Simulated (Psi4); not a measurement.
# A workflow on H2CO (formaldehyde)

Aim: a structure relaxation (B3LYP-D4/cc-pVTZ), then vibrational wavenumbers of H2CO (formaldehyde). 

The calculation is run with Psi4 1.11.

**The experiment to reproduce.**

From NIST CCCBDB, for the gas: dipole moment 2.33 D.

The runs below are set against these values where they give the same quantity.

### 1 The system as given

H2CO: 4 atoms, total charge 0, spin state singlet. As SMILES, `C=O`. All atoms were displaced at random from a relaxed shape. The run starts from this shape.

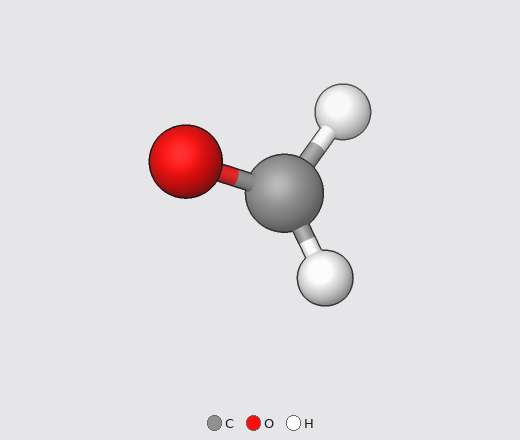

Viewed from a chosen angle; carbon grey, oxygen red, hydrogen white.

### 2 A structure relaxation at B3LYP-D4/cc-pVTZ (density fitting) (run 1)

The input, ch2o.xyz:

```xyz
4
CH2O
C     -0.024317    -0.083708     0.071333
O      0.649893     0.492315     0.871122
H     -0.465003     0.580533    -0.774508
H     -0.151420    -1.066053    -0.003349
```

The input, ch2o_ase.py:

```python
import numpy as np
from ase.calculators.psi4 import Psi4
from ase.io import read
from ase.optimize import BFGSLineSearch

mol = read('ch2o.xyz')
calc = Psi4(atoms=mol, method='b3lyp-d4', basis='cc-pVTZ', memory='1600MB', num_threads=1, charge=0, multiplicity=1, label='calc', reference='rks')
mol.calc = calc

opt = BFGSLineSearch(mol)
done = opt.run(fmax=0.05, steps=40)
print('converged:', done)
for s, p in zip(mol.symbols, mol.positions):
    print(f'{s:2s} {p[0]:12.6f} {p[1]:12.6f} {p[2]:12.6f}')
```

Run with:

```console
$ python ch2o_ase.py
```

calc.dat:

```text
gradient() will perform analytic gradient computation.

   => Loading Basis Set <=

    Name: CC-PVTZ
    Role: ORBITAL
    Keyword: BASIS

   => B3LYP-D4(BJ,EEQ)ATM: Empirical Dispersion <=

        a1 =       0.408680
        a2 =       4.538071
       alp =      16.000000
        s6 =       1.000000
        s8 =       2.029294
        s9 =       1.000000
        ga =       3.000000
        gc =       2.000000
        wf =       6.000000

         ---------------------------------------------------------
                                   SCF
                              RKS Reference
                        1 Threads,   1525 MiB Core
         ---------------------------------------------------------

  ==> Geometry <==

    Molecular point group: c1
    Full point group: C1

    Geometry (in Angstrom), charge = 0, multiplicity = 1:

       Center              X                  Y                   Z               Mass
    ------------   -----------------  -----------------  -----------------  -----------------
         C           -0.328421716386    -0.256899825719    -0.430614027300    12.000000000000
         O            0.328435645360     0.257042747763     0.430719070623    15.994914619570
         H           -0.806259555068     0.329859359186    -1.238242479237     1.007825032230
         H           -0.495791363450    -1.350452083647    -0.470334284546     1.007825032230

  Running in c1 symmetry.

  Rotational constants: A =      9.53221  B =      1.30566  C =      1.14836 [cm^-1]
  Rotational constants: A = 285768.49376  B =  39142.70761  C =  34427.10816 [MHz]
  Nuclear repulsion =   31.398382142146733

  Charge       = 0
  Multiplicity = 1
  Electrons    = 16
  Nalpha       = 8
  Nbeta        = 8

  ==> Algorithm <==

  SCF Algorithm Type is DF.
  DIIS enabled.
  MOM disabled.
  Fractional occupation disabled.
  Guess Type is SAD.
  Energy threshold   = 1.00e-08
  Density threshold  = 1.00e-08
  Integral threshold = 1.00e-12

  ==> Primary Basis <==

  Basis Set: CC-PVTZ
    Blend: CC-PVTZ
    Number of shells: 32
    Number of basis functions: 88
    Number of Cartesian functions: 100
    Spherical Harmonics?: true
    Max angular momentum: 3

  ==> DFT Potential <==

   => LibXC <=

    Version 7.1.2

   => Composite Functional: B3LYP-D4BJEEQATM <=

    B3LYP-d4bjeeqatm Hyb-GGA Exchange-Correlation Functional

    Deriv               =              1
    GGA                 =           TRUE
    Meta                =          FALSE

    Exchange Hybrid     =           TRUE
    MP2 Hybrid          =          FALSE

   => Exchange Functionals <=

    0.0800   Slater exchange
    0.7200         Becke 88

   => Exact (HF) Exchange <=

    0.2000               HF

   => Correlation Functionals <=

    0.1900   Vosko, Wilk & Nusair (VWN5_RPA)
    0.8100   Lee, Yang & Parr

   => LibXC Density Thresholds  <==

    XC_HYB_GGA_XC_B3LYP:  1.00E-15

   => Molecular Quadrature <=

    Radial Scheme          =       TREUTLER
    Pruning Scheme         =           NONE
    Nuclear Scheme         =       TREUTLER

    Blocking Scheme        =         OCTREE
    BS radius alpha        =              1
    Pruning alpha          =              1
    Radial Points          =             75
    Spherical Points       =            302
    Total Points           =          87454
    Total Blocks           =            710
    Max Points             =            255
    Max Functions          =             88
    Weights Tolerance      =       1.00E-15

   => Loading Basis Set <=

    Name: (CC-PVTZ AUX)
    Role: JKFIT
    Keyword: DF_BASIS_SCF

  ==> Integral Setup <==

  DFHelper Memory: AOs need 0.015 GiB; user supplied 0.910 GiB.
  SCF_SUBTYPE=INCORE selected. In-core MEM_DF algorithm will be used.
  Using in-core AOs.

  ==> MemDFJK: Density-Fitted J/K Matrices <==

    J tasked:                   Yes
    K tasked:                   Yes
    wK tasked:                   No
    Memory [MiB]:               932
    Algorithm:                 Core
    Schwarz Cutoff:           1E-12
    Mask sparsity (%):       0.0000
    Fitting Condition:        1E-10

   => Auxiliary Basis Set <=

  Basis Set: (CC-PVTZ AUX)
    Blend: CC-PVTZ-JKFIT
    Number of shells: 70
    Number of basis functions: 218
    Number of Cartesian functions: 262
    Spherical Harmonics?: true
    Max angular momentum: 4

  Cached 100.0% of DFT collocation blocks in 0.207 [GiB].

  Minimum eigenvalue in the overlap matrix is 2.1964095843E-03.
  Reciprocal condition number of the overlap matrix is 4.0114910134E-04.
    Using symmetric orthogonalization.

  ==> Pre-Iterations <==

  SCF Guess: Superposition of Atomic Densities via on-the-fly atomic UHF (no occupation information).

   -------------------------
    Irrep   Nso     Nmo
   -------------------------
     A         88      88
   -------------------------
    Total      88      88
   -------------------------

  ==> Iterations <==

                           Total Energy        Delta E     RMS |[F,P]|

   @DF-RKS iter SAD:  -114.07900644836954   -1.14079e+02   0.00000e+00
   @DF-RKS iter   1:  -114.42787668933578   -3.48870e-01   6.33435e-03 ADIIS/DIIS
   @DF-RKS iter   2:  -114.23292310069321    1.94954e-01   1.02497e-02 ADIIS/DIIS
   @DF-RKS iter   3:  -114.53345702065113   -3.00534e-01   2.30276e-03 ADIIS/DIIS
   @DF-RKS iter   4:  -114.55042246560313   -1.69654e-02   3.68975e-04 ADIIS/DIIS
   @DF-RKS iter   5:  -114.55083283534627   -4.10370e-04   6.53142e-05 DIIS
   @DF-RKS iter   6:  -114.55084713358852   -1.42982e-05   7.92031e-06 DIIS
   @DF-RKS iter   7:  -114.55084732189336   -1.88305e-07   5.35753e-07 DIIS
   @DF-RKS iter   8:  -114.55084732279288   -8.99519e-10   1.57546e-07 DIIS
   @DF-RKS iter   9:  -114.55084732287391   -8.10303e-11   1.45093e-08 DIIS
   @DF-RKS iter  10:  -114.55084732287425   -3.41061e-13   1.42187e-09 DIIS
  Energy and wave function converged.

  ==> Post-Iterations <==

   Electrons on quadrature grid:
      Ntotal   =   15.9999998579 ; deviation = -1.421e-07

    Orbital Energies [Eh]
    ---------------------

    Doubly Occupied:

       1A    -19.150397     2A    -10.276277     3A     -1.070967
       4A     -0.641505     5A     -0.503363     6A     -0.460229
       7A     -0.410317     8A     -0.277231

    Virtual:

       9A     -0.054829    10A      0.043868    11A      0.103712
      12A      0.141658    13A      0.280578    14A      0.288296
      15A      0.327025    16A      0.429219    17A      0.432845
      18A      0.489677    19A      0.524786    20A      0.540124
      21A      0.640318    22A      0.700002    23A      0.752738
      24A      0.827197    25A      0.883351    26A      0.978998
      27A      0.981894    28A      1.016023    29A      1.085869
      30A      1.115241    31A      1.252905    32A      1.404904
      33A      1.518067    34A      1.672110    35A      1.732328
      36A      1.856110    37A      1.999767    38A      2.016863
      39A      2.021197    40A      2.181066    41A      2.335614
      42A      2.509856    43A      2.546654    44A      2.613999
      45A      2.705470    46A      2.791828    47A      2.848488
      48A      2.903261    49A      2.952204    50A      3.070919
      51A      3.102618    52A      3.134464    53A      3.269981
      54A      3.288423    55A      3.326050    56A      3.359976
      57A      3.566910    58A      3.682094    59A      3.794608
      60A      3.849025    61A      3.854655    62A      3.923115
      63A      4.066703    64A      4.068370    65A      4.360541
      66A      4.362398    67A      4.569323    68A      4.667600
      69A      4.675506    70A      4.701141    71A      4.987048
      72A      5.018438    73A      5.169907    74A      5.221657
      75A      5.231098    76A      5.664923    77A      5.682025
      78A      5.831176    79A      6.129321    80A      6.141227
      81A      6.326411    82A      6.364305    83A      6.773847
      84A      6.885877    85A      6.982755    86A      7.065072
      87A     10.371381    88A     12.821881

    Final Occupation by Irrep:
              A
    DOCC [     8 ]
    NA   [     8 ]
    NB   [     8 ]

  @DF-RKS Final Energy:  -114.55084732287425

   => Energetics <=

    Nuclear Repulsion Energy =             31.3983821421467333
    One-Electron Energy =                -217.7589396288790624
    Two-Electron Energy =                  83.7136494680839007
    DFT Exchange-Correlation Energy =     -11.9025028732279150
    Empirical Dispersion Energy =          -0.0014364309979092
    VV10 Nonlocal Energy =                  0.0000000000000000
    Total Energy =                       -114.5508473228742474

Computation Completed

Properties will be evaluated at   0.000000,   0.000000,   0.000000 [a0]

Properties computed using the SCF density matrix

 Multipole Moments:

 ------------------------------------------------------------------------------------
     Multipole            Electronic (a.u.)      Nuclear  (a.u.)        Total (a.u.)
 ------------------------------------------------------------------------------------

 L = 1.  Multiply by 2.5417464519 to convert [e a0] to [Debye]
 Dipole X            :          0.7274690           -1.2190549           -0.4915859
 Dipole Y            :          0.5710084           -0.9555394           -0.3845311
 Dipole Z            :          0.9547907           -1.5996690           -0.6448783
 Magnitude           :                                                    0.8974346

 ------------------------------------------------------------------------------------

	total time  =          1 seconds =       0.02 minutes

         ------------------------------------------------------------
                                   SCF GRAD
         ------------------------------------------------------------

  ==> Geometry <==

    Molecular point group: c1
    Full point group: C1

    Geometry (in Angstrom), charge = 0, multiplicity = 1:

       Center              X                  Y                   Z               Mass
    ------------   -----------------  -----------------  -----------------  -----------------
         C           -0.328421716386    -0.256899825719    -0.430614027300    12.000000000000
         O            0.328435645360     0.257042747763     0.430719070623    15.994914619570
         H           -0.806259555068     0.329859359186    -1.238242479237     1.007825032230
         H           -0.495791363450    -1.350452083647    -0.470334284546     1.007825032230

  Nuclear repulsion =   31.398382142146733

  ==> Basis Set <==

  Basis Set: CC-PVTZ
    Blend: CC-PVTZ
    Number of shells: 32
    Number of basis functions: 88
    Number of Cartesian functions: 100
    Spherical Harmonics?: true
    Max angular momentum: 3

  ==> DFJKGrad: Density-Fitted SCF Gradients <==

    Gradient:                    1
    J tasked:                  Yes
    K tasked:                  Yes
    wK tasked:                  No
    Integrals threads:           1
    Memory [MiB]:             1144
    Schwarz Cutoff:          1E-12
    Fitting Condition:       1E-10

   => Auxiliary Basis Set <=

  Basis Set: (CC-PVTZ AUX)
    Blend: CC-PVTZ-JKFIT
    Number of shells: 70
    Number of basis functions: 218
    Number of Cartesian functions: 262
    Spherical Harmonics?: true
    Max angular momentum: 4

  ==> DFT Potential <==

   => LibXC <=

    Version 7.1.2

   => Composite Functional: B3LYP-D4BJEEQATM <=

    B3LYP-d4bjeeqatm Hyb-GGA Exchange-Correlation Functional

    Deriv               =              1
    GGA                 =           TRUE
    Meta                =          FALSE

    Exchange Hybrid     =           TRUE
    MP2 Hybrid          =          FALSE

   => Exchange Functionals <=

    0.0800   Slater exchange
    0.7200         Becke 88

   => Exact (HF) Exchange <=

    0.2000               HF

   => Correlation Functionals <=

    0.1900   Vosko, Wilk & Nusair (VWN5_RPA)
    0.8100   Lee, Yang & Parr

   => LibXC Density Thresholds  <==

    XC_HYB_GGA_XC_B3LYP:  1.00E-15

   => Molecular Quadrature <=

    Radial Scheme          =       TREUTLER
    Pruning Scheme         =           NONE
    Nuclear Scheme         =       TREUTLER

    Blocking Scheme        =         OCTREE
    BS radius alpha        =              1
    Pruning alpha          =              1
    Radial Points          =             75
    Spherical Points       =            302
    Total Points           =          87454
    Total Blocks           =            710
    Max Points             =            255
    Max Functions          =             88
    Weights Tolerance      =       1.00E-15

  -Total Gradient:
     Atom            X                  Y                   Z
    ------   -----------------  -----------------  -----------------
       1        0.000043171584     0.000443753713     0.000163670374
       2        0.000032361993    -0.000144559575     0.000013859828
       3       -0.000045989799    -0.000229314167    -0.000085726550
       4       -0.000034064470    -0.000073399360    -0.000097668878

	total time  =          0 seconds =       0.00 minutes
```

On the terminal:

```text
Step[ FC]     Time          Energy          fmax
BFGSLineSearch:    0[  0] hh:mm:ss    -3116.748649       6.3273
BFGSLineSearch:    1[  2] hh:mm:ss    -3117.065781       1.3952
BFGSLineSearch:    2[  4] hh:mm:ss    -3117.077384       0.7290
BFGSLineSearch:    3[  6] hh:mm:ss    -3117.086155       0.1665
BFGSLineSearch:    4[  8] hh:mm:ss    -3117.087189       0.1020
BFGSLineSearch:    5[  9] hh:mm:ss    -3117.087326       0.0244
converged: True
C     -0.000611    -0.021007     0.037666
O      0.656247     0.492935     0.898999
H     -0.478448     0.565752    -0.769963
H     -0.167980    -1.114559    -0.002054
```

It took 37 s on 1 thread of AMD EPYC 9B45 (Zen 5), shared host; peak memory 0.7 GiB.

Steps, from the record of the run:

| step | energy from the first frame kept (eV) | largest force (eV/Å) |
| --- | --- | --- |
| 0 | 0.0000 | 6.3273 |
| 1 | 0.5180 | 8.5082 |
| 2 | -0.3171 | 1.3952 |
| 3 | 1.0281 | 9.9156 |
| 4 | -0.3287 | 0.7290 |
| 5 | -0.2870 | 1.3448 |
| 6 | -0.3375 | 0.1665 |
| 7 | -0.3342 | 0.3880 |
| 8 | -0.3385 | 0.1020 |
| 9 | -0.3387 | 0.0244 |

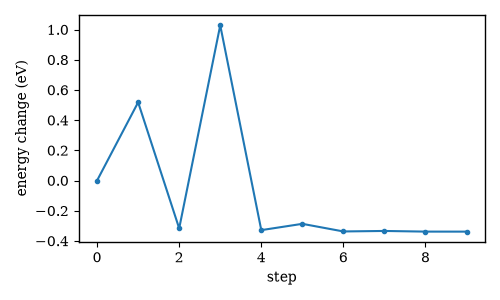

Energy along the run.

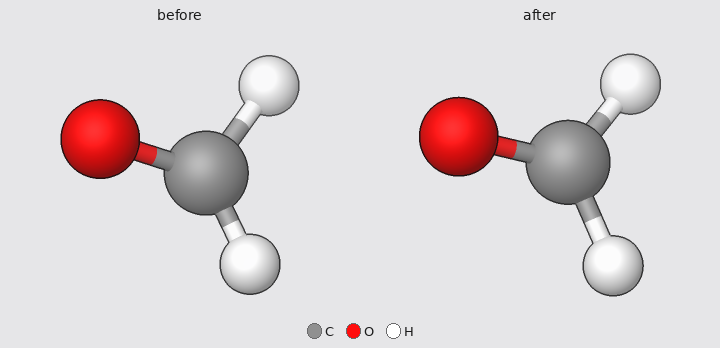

Before and after, at one scale.

After the run. Bond lengths: C1–O2 1.199 Å, C1–H3 1.107 Å, C1–H4 1.107 Å. Angles: O2–C1–H3 122.2°, O2–C1–H4 122.1°, H3–C1–H4 115.6°.

(Continued in part 2 of 2.)
